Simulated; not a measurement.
# Pt on the Si site in Si₃N₄: how the atoms around it move

Pt on the Si site in Si₃N₄, a crystal with space group P6₃/m: neutral, in a supercell of 126 atoms whose total spin moment was set to 2 μB. The atoms were relaxed with PBEsol.

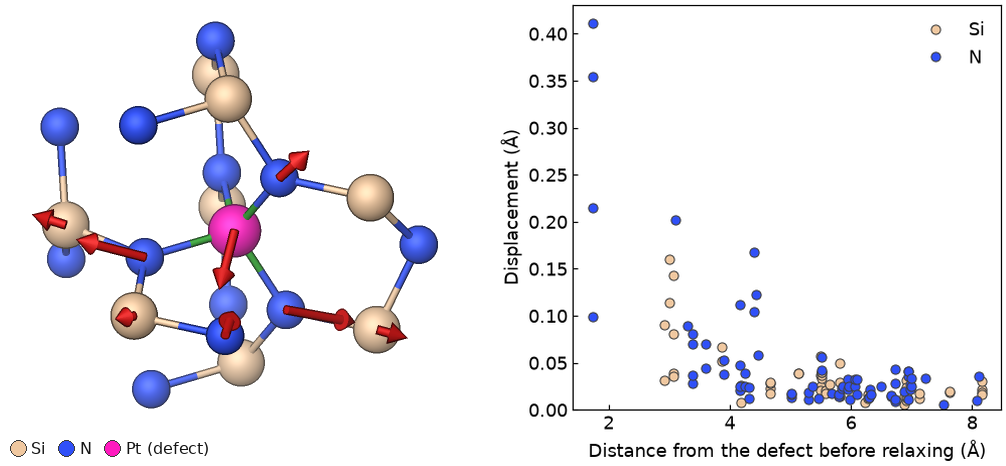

Left: the surroundings of the defect before relaxing, with arrows 4 times as long as the displacements. Right: how far each other atom moves.

The nearest neighbours of the Pt atom are four N. Their distance from it grows from 1.74 to 1.98 Å on average. They don't all do so alike: afterwards they lie between 1.91 and 2.06 Å away. Pt itself leaves the site's centre by 0.30 Å. The largest displacement of another atom is 0.41 Å; beyond 4.4 Å, half the shortest distance between a defect and its periodic image, no atom moves by more than 0.17 Å.

Cost of the run (relaxation of atoms, PBEsol, spin-polarised, Si53PtN72, 126 atoms, k-mesh 1×1×1, cutoff 420 eV): 17 min of wall time on 4 threads of Arm Neoverse V1, shared host.
